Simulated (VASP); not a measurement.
# The band structure of AgBr

AgBr, cubic, space group Fm3̄m (No. 225), with a = 5.588 Å. These bands were computed with LDA in VASP (a plane-wave cutoff of 350 eV and 6 × 6 × 6 k-points). Dots are the computed points. Zero is the top of the valence band.

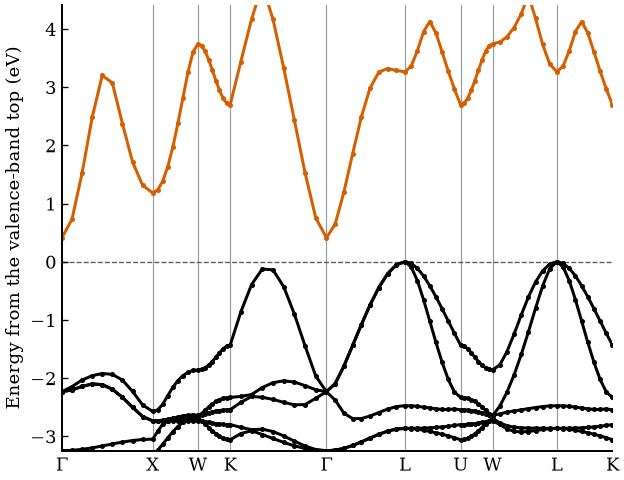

**Where on the path does the valence band peak?** At L.

**Where is the bottom of the conduction band?** At Γ.

**Is the gap on this path direct, and how large is it?** Indirect, 0.41 eV; the smallest vertical gap is 2.64 eV.

Gaps from LDA tend to fall short of measured ones, often by a third or more. Spin–orbit coupling isn't included.

Measured cost: 10 s on 4 MPI ranks of AMD EPYC 7R43 (Zen 3), shared host (VASP, SCF and bands, LDA, AgBr, 2 atoms, k-mesh 6×6×6, cutoff 350 eV).
